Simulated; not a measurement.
# C3H8BGa: one molecule under many settings

How do the results and run time of C3H8BGa respond when the settings are drawn wide?

Method: the settings change from run to run; program: unnamed code, Gaussian basis.

### Step 1. The molecule

The geometry comes from an earlier relaxation with PBE0-D4 in a triple-zeta def2 set; it is a stationary point, not always the lowest conformer.

SMILES `B[C](=C)[GaH][CH3]`, 13 atoms, charge 0, spin multiplicity 1.

Atoms are counted from 1 here; the program's logs count them from 0.

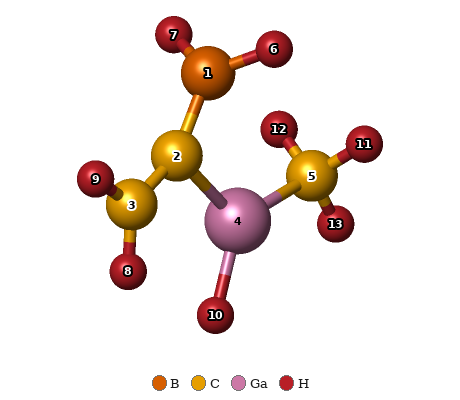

The structure; boron orange, carbon amber, gallium pink, hydrogen red; atoms are numbered from 1 in the order of the file.

As a file:

```
B    -0.6906   -0.3362    1.4824
C     0.3773   -1.0229    0.7301
C     1.2769   -1.9901    0.5988
Ga    0.3626    0.2407   -0.8732
C    -0.7826    1.8140   -1.1211
H    -0.4294    0.6059    2.1801
H    -1.8442   -0.5852    1.2589
H     1.9226   -2.0854   -0.2705
H     1.4080   -2.7440    1.3731
H     1.4426   -0.2580   -1.9004
H    -0.6081    2.5311   -0.3145
H    -1.8350    1.5232   -1.0673
H    -0.6002    2.3069   -2.0765
```

### Step 2. revPBE0/pcseg-2

This run has D3(BJ) with three-body dispersion.

in.yaml reads:

```yaml
crystal:
  periodic: [false, false, false]
  atoms:
    - {symbol: B, position_ang: [-0.690602, -0.336227, 1.482439]}
    - {symbol: C, position_ang: [0.377283, -1.022892, 0.730102]}
    - {symbol: C, position_ang: [1.276895, -1.990101, 0.598810]}
    - {symbol: Ga, position_ang: [0.362633, 0.240676, -0.873217]}
    - {symbol: C, position_ang: [-0.782624, 1.813960, -1.121111]}
    - {symbol: H, position_ang: [-0.429410, 0.605934, 2.180128]}
    - {symbol: H, position_ang: [-1.844220, -0.585168, 1.258942]}
    - {symbol: H, position_ang: [1.922642, -2.085383, -0.270516]}
    - {symbol: H, position_ang: [1.407965, -2.744025, 1.373126]}
    - {symbol: H, position_ang: [1.442650, -0.257994, -1.900393]}
    - {symbol: H, position_ang: [-0.608088, 2.531094, -0.314524]}
    - {symbol: H, position_ang: [-1.834963, 1.523192, -1.067292]}
    - {symbol: H, position_ang: [-0.600169, 2.306934, -2.076484]}
basis:
  gaussian: {orbitals: pcseg-2}
hamiltonian: {xc: {name: revPBE0}, dispersion: d3bjatm}
```

Run with:

```console
> dft run in.yaml --threads 4 --pin off --events-out ev --progress --plain --max-ram 10444MiB
```

Standard output:

```text
Functional definition: revPBE0
  name "revPBE0"
  cite "Zhang & Yang, Phys. Rev. Lett. 80, 890 (1998) doi:10.1103/PhysRevLett.80.890"
  cite "Adamo & Barone, J. Chem. Phys. 110, 6158 (1999) doi:10.1063/1.478522"
  cite "Perdew, Burke & Ernzerhof, Phys. Rev. Lett. 77, 3865 (1996) doi:10.1103/PhysRevLett.77.3865"
  parameter a = 0.25
  parameter kappa = 1.245
  parameter beta = 0.06672455060314922
  exchange = (1 - a)*pbe_x(kappa = kappa, mu = beta*pi^2/3) + a*exact_x
  correlation = pbe_c(beta = beta)
1478 factors; their error is unknown
mean field evaluation 1: about -56278.6006 eV, gradient 7.3e1 eV
mean field evaluation 2: about -56268.8737 eV, gradient 9.0e1 eV
mean field evaluation 4: about -56291.0143 eV, gradient 6.6e0 eV
mean field evaluation 8: about -56291.1272 eV, gradient 1.3e-1 eV
mean field evaluation 16: about -56291.3807 eV, gradient 2.3e-4 eV
mean field -56291.38070933 eV, -2068.6700853997 hartree, gradient 6.5e-5 eV, S^2 0.000000; 0 other end points of the search recorded, 0 dependent functions left out
reference -56291.38076884 eV, -2068.6700875867 hartree; 31, 31 occupied and 244, 244 virtual orbitals, 1478 factors
Total energy: -56291.94566953 eV, -2068.6908473039 hartree
```

Run time: 3 s. Hardware: 4 threads of AMD EPYC 7B13, shared host.

### Step 3. BLYP/cc-pVTZ

Set apart from the defaults: atoms shaken by 0.15 Å, a grid of angular degree 11, D3(BJ) with three-body dispersion.

in.yaml reads:

```yaml
crystal:
  periodic: [false, false, false]
  atoms:
    - {symbol: B, position_ang: [-0.684309, -0.388745, 1.797070]}
    - {symbol: C, position_ang: [0.529500, -1.197503, 0.701860]}
    - {symbol: C, position_ang: [1.257459, -1.970800, 0.799471]}
    - {symbol: Ga, position_ang: [0.167510, 0.536682, -0.674934]}
    - {symbol: C, position_ang: [-0.779497, 1.774330, -0.931387]}
    - {symbol: H, position_ang: [-0.394514, 0.817495, 2.159323]}
    - {symbol: H, position_ang: [-1.978052, -0.837225, 1.427724]}
    - {symbol: H, position_ang: [2.392674, -2.267920, -0.491361]}
    - {symbol: H, position_ang: [1.133490, -2.562779, 1.400250]}
    - {symbol: H, position_ang: [1.390665, -0.477187, -1.942923]}
    - {symbol: H, position_ang: [-0.496339, 2.466160, -0.544333]}
    - {symbol: H, position_ang: [-1.896343, 1.719931, -0.882923]}
    - {symbol: H, position_ang: [-0.544103, 2.595530, -2.069212]}
basis:
  gaussian: {orbitals: cc-pVTZ, final_grid: {core_spheres: 5, valence_spheres: 4, degree: 11}}
hamiltonian: {xc: {name: BLYP}, dispersion: d3bjatm}
output: {forces: true}
```

Launched as before.

Standard output (excerpt; [...] marks lines left out):

```text
Functional definition: BLYP
  name "BLYP"
  cite "Becke, Phys. Rev. A 38, 3098 (1988) doi:10.1103/PhysRevA.38.3098"
  cite "Lee, Yang & Parr, Phys. Rev. B 37, 785 (1988) doi:10.1103/PhysRevB.37.785"
[...]
1547 factors; their error is unknown
[...]
mean field -56281.90990100 eV, -2068.3220396130 hartree, gradient 6.9e-5 eV, S^2 0.000000; 0 other end points of the search recorded, 0 dependent functions left out
[...]
reference -56281.91032978 eV, -2068.3220553703 hartree; 31, 31 occupied and 244, 244 virtual orbitals, 1547 factors
Total energy: -56282.55871170 eV, -2068.3458829666 hartree
Atom 0 at    -0.684309    -0.388745     1.797070 Å, force    -0.051214    -0.911527    -3.435432 eV/Å
Atom 1 at     0.529500    -1.197503     0.701860 Å, force   -22.010915    24.775392     0.000006 eV/Å
Atom 2 at     1.257459    -1.970800     0.799471 Å, force    22.002594   -10.565084   -10.643208 eV/Å
Atom 3 at     0.167510     0.536682    -0.674934 Å, force     9.173640   -13.149898     0.541083 eV/Å
Atom 4 at    -0.779497     1.774330    -0.931387 Å, force   -13.068489    -0.809531   -13.184975 eV/Å
Atom 5 at    -0.394514     0.817495     2.159323 Å, force    -0.369636    -1.687080    -0.106435 eV/Å
Atom 6 at    -1.978052    -0.837225     1.427724 Å, force     2.182429     1.018015     0.998462 eV/Å
Atom 7 at     2.392674    -2.267920    -0.491361 Å, force    -1.915303     0.440935     2.176497 eV/Å
Atom 8 at     1.133490    -2.562779     1.400250 Å, force    -0.319687   -12.102958    11.001368 eV/Å
Atom 9 at     1.390665    -0.477187    -1.942923 Å, force    -1.024696     1.213847     1.200990 eV/Å
Atom 10 at    -0.496339     2.466160    -0.544333 Å, force     5.311231    14.501880     9.421776 eV/Å
Atom 11 at    -1.896343     1.719931    -0.882923 Å, force     0.795770    -0.046341     0.200349 eV/Å
Atom 12 at    -0.544103     2.595530    -2.069212 Å, force    -0.705724    -2.677651     1.829518 eV/Å
Dipole moment:    -0.391092     0.677216     0.096142 e Å
```

It took 2.1 s on 4 threads of AMD EPYC 7B13, shared host.

Largest force 33.141 eV/Å, dipole 3.78 D.

### Step 4. B97M-V/cc-pVDZ

This run has charge +1, multiplicity 2, atoms shaken by 0.03 Å, finite nuclei, high accuracy.

in.yaml reads:

```yaml
crystal:
  periodic: [false, false, false]
  atoms:
    - {symbol: B, position_ang: [-0.705061, -0.294670, 1.491925]}
    - {symbol: C, position_ang: [0.389001, -0.988515, 0.784370]}
    - {symbol: C, position_ang: [1.280727, -1.935000, 0.596695]}
    - {symbol: Ga, position_ang: [0.338631, 0.280466, -0.795518]}
    - {symbol: C, position_ang: [-0.782555, 1.861489, -1.119801]}
    - {symbol: H, position_ang: [-0.409270, 0.600231, 2.149945]}
    - {symbol: H, position_ang: [-1.805692, -0.559089, 1.274195]}
    - {symbol: H, position_ang: [1.901617, -2.097538, -0.264115]}
    - {symbol: H, position_ang: [1.398324, -2.732239, 1.394262]}
    - {symbol: H, position_ang: [1.451558, -0.244855, -1.917393]}
    - {symbol: H, position_ang: [-0.658041, 2.518918, -0.269940]}
    - {symbol: H, position_ang: [-1.827341, 1.575251, -1.057954]}
    - {symbol: H, position_ang: [-0.563033, 2.286999, -2.114750]}
basis:
  gaussian: {orbitals: cc-pVDZ, nuclear_model: gaussian}
total_charge: 1
magnetization: {spin_polarized: true, initial_magnetization: 1}
hamiltonian: {xc: {name: B97M-V}}
accuracy: high
output: {forces: true}
```

Launched as before.

Standard output (excerpt; [...] marks lines left out):

```text
Functional definition: B97M-V
  name "B97M-V"
  cite "Mardirossian & Head-Gordon, J. Chem. Phys. 142, 074111 (2015) doi:10.1063/1.4907719"
  cite "Becke, J. Chem. Phys. 107, 8554 (1997) doi:10.1063/1.475007"
  cite "Vydrov & Van Voorhis, J. Chem. Phys. 133, 244103 (2010) doi:10.1063/1.3521275"
  # Of w^i u^j: cxij and so on, Table III.
[...]
  gx(w, u) = cx00 + cx01*u + cx02*u^2 + (cx10 + cx11*u)*w
  gss(w, u) = css00 + css02*u^2 + css10*w + (css32*w^3 + css42*w^4)*u^2
  gos(w, u) = cos00 + cos01*u + cos03*u^3 + cos10*w + cos32*w^3*u^2
[...]
      + integral(e_c_pw_mod_opposite_spin*gos(b97_w_opposite, b97_u_opposite)) + vv10(b, c)
2964 factors; integrals over basis functions are off by at most 6.9e-9 eV
[...]
mean field -56274.29303656 eV, -2068.0421250079 hartree, gradient 4.5e-8 eV, S^2 0.754345; 6 other end points of the search recorded, 0 dependent functions left out
[...]
Atom 3 at     0.338631     0.280466    -0.795518 Å, force     1.342531     0.624385    -2.747261 eV/Å
Atom 4 at    -0.782555     1.861489    -1.119801 Å, force    -0.737465    -0.130165     0.508466 eV/Å
Atom 5 at    -0.409270     0.600231     2.149945 Å, force     0.381223     0.947115     1.050215 eV/Å
Atom 6 at    -1.805692    -0.559089     1.274195 Å, force    -1.153225    -0.213230    -0.291358 eV/Å
Atom 7 at     1.901617    -2.097538    -0.264115 Å, force     0.183214    -0.151686    -0.708991 eV/Å
Atom 8 at     1.398324    -2.732239     1.394262 Å, force     0.185283     0.926859    -0.399734 eV/Å
Atom 9 at     1.451558    -0.244855    -1.917393 Å, force    -0.696259     0.116924     0.987927 eV/Å
Atom 10 at    -0.658041     2.518918    -0.269940 Å, force     0.363657     0.653957     0.116501 eV/Å
Atom 11 at    -1.827341     1.575251    -1.057954 Å, force    -0.444033    -0.249707    -0.202813 eV/Å
Atom 12 at    -0.563033     2.286999    -2.114750 Å, force     0.364317    -0.251126     0.346632 eV/Å
Dipole moment:     0.022671    -0.242798     0.260628 e Å
```

It took 51 s on 4 threads of AMD EPYC 7B13, shared host; peak memory 1.3 GiB.

Largest force 3.121 eV/Å, ⟨S²⟩ 0.754.

### Step 5. B97/6-31G

Set apart from the defaults: multiplicity 3, coordinates scaled by 1.05.

in.yaml reads:

```yaml
crystal:
  periodic: [false, false, false]
  atoms:
    - {symbol: B, position_ang: [-0.725132, -0.353039, 1.556561]}
    - {symbol: C, position_ang: [0.396147, -1.074036, 0.766607]}
    - {symbol: C, position_ang: [1.340740, -2.089606, 0.628750]}
    - {symbol: Ga, position_ang: [0.380765, 0.252710, -0.916878]}
    - {symbol: C, position_ang: [-0.821755, 1.904658, -1.177166]}
    - {symbol: H, position_ang: [-0.450880, 0.636230, 2.289134]}
    - {symbol: H, position_ang: [-1.936431, -0.614426, 1.321889]}
    - {symbol: H, position_ang: [2.018774, -2.189653, -0.284042]}
    - {symbol: H, position_ang: [1.478363, -2.881226, 1.441782]}
    - {symbol: H, position_ang: [1.514782, -0.270893, -1.995412]}
    - {symbol: H, position_ang: [-0.638492, 2.657649, -0.330251]}
    - {symbol: H, position_ang: [-1.926711, 1.599352, -1.120656]}
    - {symbol: H, position_ang: [-0.630178, 2.422281, -2.180308]}
basis:
  gaussian: {orbitals: 6-31G}
magnetization: {spin_polarized: true, initial_magnetization: 2}
hamiltonian: {xc: {name: B97}}
output: {forces: true}
```

The command is unchanged.

Standard output (excerpt; [...] marks lines left out):

```text
Functional definition: B97
  name "B97"
  cite "Becke, J. Chem. Phys. 107, 8554 (1997) doi:10.1063/1.475007"
[...]
      + integral(e_c_pw_opposite_spin*poly(b97_u_opposite, cos0, cos1, cos2))
1013 factors; integrals over basis functions are off by at most 4.3e-4 eV
[...]
mean field -56276.59673673 eV, -2068.1267844275 hartree, gradient 2.7e-5 eV, S^2 2.007322; 4 other end points of the search recorded, 0 dependent functions left out
[...]
reference -56276.59677367 eV, -2068.1267857849 hartree; 32, 30 occupied and 49, 51 virtual orbitals, 1013 factors
Total energy: -56276.59677367 eV, -2068.1267857849 hartree
Atom 0 at    -0.725132    -0.353039     1.556561 Å, force     1.058166    -0.654673    -0.798210 eV/Å
Atom 1 at     0.396147    -1.074036     0.766607 Å, force    -4.485016     5.483074    -0.169450 eV/Å
[...]
Atom 3 at     0.380765     0.252710    -0.916878 Å, force    -0.233242     0.238373     0.055435 eV/Å
Atom 4 at    -0.821755     1.904658    -1.177166 Å, force    -0.380679     0.296573     0.239480 eV/Å
Atom 5 at    -0.450880     0.636230     2.289134 Å, force    -0.345092    -0.861133    -0.530908 eV/Å
Atom 6 at    -1.936431    -0.614426     1.321889 Å, force     0.982013     0.258610     0.334698 eV/Å
Atom 7 at     2.018774    -2.189653    -0.284042 Å, force    -0.945947     0.120919     1.288802 eV/Å
Atom 8 at     1.478363    -2.881226     1.441782 Å, force    -0.120954     1.042866    -1.157729 eV/Å
Atom 9 at     1.514782    -0.270893    -1.995412 Å, force    -0.527814     0.189724     0.569603 eV/Å
Atom 10 at    -0.638492     2.657649    -0.330251 Å, force    -0.211666    -0.898969    -1.096710 eV/Å
Atom 11 at    -1.926711     1.599352    -1.120656 Å, force     1.370824     0.398967    -0.129030 eV/Å
Atom 12 at    -0.630178     2.422281    -2.180308 Å, force    -0.190084    -0.718550     1.263385 eV/Å
Dipole moment:     0.059772    -0.129605     0.078688 e Å
```

Wall time 8 s (4 threads of AMD EPYC 7B13, shared host).

Largest force 7.086 eV/Å, dipole 0.78 D, ⟨S²⟩ 2.007.

### Step 6. PBE/STO-3G

Options: D3(BJ) with three-body dispersion.

in.yaml reads:

```yaml
crystal:
  periodic: [false, false, false]
  atoms:
    - {symbol: B, position_ang: [-0.690602, -0.336227, 1.482439]}
    - {symbol: C, position_ang: [0.377283, -1.022892, 0.730102]}
    - {symbol: C, position_ang: [1.276895, -1.990101, 0.598810]}
    - {symbol: Ga, position_ang: [0.362633, 0.240676, -0.873217]}
    - {symbol: C, position_ang: [-0.782624, 1.813960, -1.121111]}
    - {symbol: H, position_ang: [-0.429410, 0.605934, 2.180128]}
    - {symbol: H, position_ang: [-1.844220, -0.585168, 1.258942]}
    - {symbol: H, position_ang: [1.922642, -2.085383, -0.270516]}
    - {symbol: H, position_ang: [1.407965, -2.744025, 1.373126]}
    - {symbol: H, position_ang: [1.442650, -0.257994, -1.900393]}
    - {symbol: H, position_ang: [-0.608088, 2.531094, -0.314524]}
    - {symbol: H, position_ang: [-1.834963, 1.523192, -1.067292]}
    - {symbol: H, position_ang: [-0.600169, 2.306934, -2.076484]}
basis:
  gaussian: {orbitals: STO-3G}
hamiltonian: {xc: {name: PBE}, dispersion: d3bjatm}
```

The command is unchanged.

Standard output:

```text
Functional definition: PBE
  name "PBE"
  cite "Perdew, Burke & Ernzerhof, Phys. Rev. Lett. 77, 3865 (1996) doi:10.1103/PhysRevLett.77.3865"
  parent pbe
  parameter kappa = 0.804
  parameter beta = 0.06672455060314922
  exchange = pbe_x(kappa = kappa, mu = beta*pi^2/3)
  correlation = pbe_c(beta = beta)
567 factors; integrals over basis functions are off by at most 9.9e-5 eV
mean field evaluation 1: about -54465.2887 eV, gradient 2.9e2 eV
mean field evaluation 2: about -54865.2409 eV, gradient 1.8e2 eV
mean field evaluation 4: about -55539.8813 eV, gradient 1.2e2 eV
mean field evaluation 8: about -55560.6612 eV, gradient 1.1e2 eV
mean field evaluation 16: about -55616.6472 eV, gradient 1.1e0 eV
mean field evaluation 32: about -55616.6874 eV, gradient 2.2e-3 eV
mean field evaluation 64: about -55616.6563 eV, gradient 1.1e0 eV
mean field -55616.68735732 eV, -2043.8755620368 hartree, gradient 6.1e-6 eV, S^2 0.000000; 9 other end points of the search recorded, 0 dependent functions left out
reference -55616.68738461 eV, -2043.8755630397 hartree; 31, 31 occupied and 15, 15 virtual orbitals, 567 factors
Total energy: -55616.95155761 eV, -2043.8852712185 hartree
```

It took 2 s on 4 threads of AMD EPYC 7B13, shared host.

### Step 7. wB97M-V/def2-mTZVP

This run has atoms shaken by 0.15 Å.

in.yaml reads:

```yaml
crystal:
  periodic: [false, false, false]
  atoms:
    - {symbol: B, position_ang: [-0.444322, -0.237013, 1.426715]}
    - {symbol: C, position_ang: [0.583919, -1.173040, 1.054622]}
    - {symbol: C, position_ang: [1.231480, -2.002146, 0.574871]}
    - {symbol: Ga, position_ang: [0.479788, 0.275811, -0.903680]}
    - {symbol: C, position_ang: [-0.615256, 1.354767, -0.850704]}
    - {symbol: H, position_ang: [-0.680091, 0.560722, 2.291146]}
    - {symbol: H, position_ang: [-1.772028, -0.563054, 1.461547]}
    - {symbol: H, position_ang: [1.985549, -2.169163, -0.272704]}
    - {symbol: H, position_ang: [1.274310, -2.821364, 1.594939]}
    - {symbol: H, position_ang: [1.462314, -0.272428, -2.063636]}
    - {symbol: H, position_ang: [-0.679422, 2.391704, -0.189613]}
    - {symbol: H, position_ang: [-1.755877, 1.453383, -1.417449]}
    - {symbol: H, position_ang: [-0.638491, 2.323981, -1.867678]}
basis:
  gaussian: {orbitals: def2-mTZVP}
hamiltonian: {xc: {name: wB97M-V}}
```

Same command.

Standard output (excerpt; [...] marks lines left out):

```text
Functional definition: wB97M-V
  name "wB97M-V"
  cite "Mardirossian & Head-Gordon, J. Chem. Phys. 144, 214110 (2016) doi:10.1063/1.4952647"
  cite "Becke, J. Chem. Phys. 107, 8554 (1997) doi:10.1063/1.475007"
  cite "Vydrov & Van Voorhis, J. Chem. Phys. 133, 244103 (2010) doi:10.1063/1.3521275"
  # Of w^i u^j: cxij and so on, Table III.
[...]
  gx(w, u) = 1 - cx + cx01*u + cx10*w
  gss(w, u) = css00 + css04*u^4 + css10*w + css20*w^2 + css43*w^4*u^3
  gos(w, u) = cos00 + cos10*w + (cos20 + cos21*u)*w^2 + (cos60 + cos61*u)*w^6
[...]
      + integral(e_c_pw_mod_opposite_spin*gos(b97_w_opposite, b97_u_opposite)) + vv10(b, c)
1482 factors; their error is unknown
381 factors; integrals over basis functions are off by at most 8.5e-6 eV
[...]
mean field -56281.10014718 eV, -2068.2922817090 hartree, gradient 7.0e-5 eV, S^2 0.000000; 0 other end points of the search recorded, 0 dependent functions left out
reference -56281.10020791 eV, -2068.2922839408 hartree; 31, 31 occupied and 105, 105 virtual orbitals, 1482 factors
Total energy: -56281.10020791 eV, -2068.2922839408 hartree
```

It took 5.5 s on 4 threads of AMD EPYC 7B13, shared host.

### Step 8. PBE-QIDH/6-31G*

This run has atoms shaken by 0.15 Å.

in.yaml reads:

```yaml
crystal:
  periodic: [false, false, false]
  atoms:
    - {symbol: B, position_ang: [-0.638386, -0.250233, 1.230669]}
    - {symbol: C, position_ang: [0.232244, -1.005327, 0.888919]}
    - {symbol: C, position_ang: [1.434122, -1.931781, 0.604017]}
    - {symbol: Ga, position_ang: [0.244927, 0.242382, -0.614107]}
    - {symbol: C, position_ang: [-0.603843, 1.985743, -1.433723]}
    - {symbol: H, position_ang: [-0.407019, 0.376284, 2.272644]}
    - {symbol: H, position_ang: [-1.679894, -0.505468, 1.105963]}
    - {symbol: H, position_ang: [2.143710, -2.022485, -0.340168]}
    - {symbol: H, position_ang: [1.487087, -2.737632, 1.240200]}
    - {symbol: H, position_ang: [1.335689, -0.288277, -2.138384]}
    - {symbol: H, position_ang: [-0.502773, 2.598514, -0.186696]}
    - {symbol: H, position_ang: [-1.998726, 1.669591, -0.983264]}
    - {symbol: H, position_ang: [-0.753884, 2.451343, -2.033708]}
basis:
  gaussian: {orbitals: "6-31G*"}
hamiltonian: {xc: {name: PBE-QIDH}}
```

The command is unchanged.

Standard output (excerpt; [...] marks lines left out):

```text
Functional definition: PBE-QIDH
  name "PBE-QIDH"
  cite "Brémond, Sancho-García, Pérez-Jiménez & Adamo, J. Chem. Phys. 141, 031101 (2014) doi:10.1063/1.4890314"
  cite "Perdew, Burke & Ernzerhof, Phys. Rev. Lett. 77, 3865 (1996) doi:10.1103/PhysRevLett.77.3865"
[...]
1139 factors; integrals over basis functions are off by at most 8.3e-4 eV
[...]
mean field -56244.02644626 eV, -2066.9298483298 hartree, gradient 8.4e-6 eV, S^2 0.000000; 0 other end points of the search recorded, 0 dependent functions left out; unrestricted orbitals would lower it
13 core orbitals not correlated: weight in the atoms' cores, before any rotation towards them, 1.000 or more for the frozen orbitals, at most 0.000 for the correlated occupied ones
reference -56244.02645992 eV, -2066.9298488316 hartree; 18, 18 occupied and 80, 80 virtual orbitals, 1139 factors
second order -23.41830968 eV of doubles, -0.00000000 eV of singles
Total energy: -56251.83256315 eV, -2067.2167178341 hartree
```

It took 2 s on 4 threads of AMD EPYC 7B13, shared host.

[end of part 1 of 2]
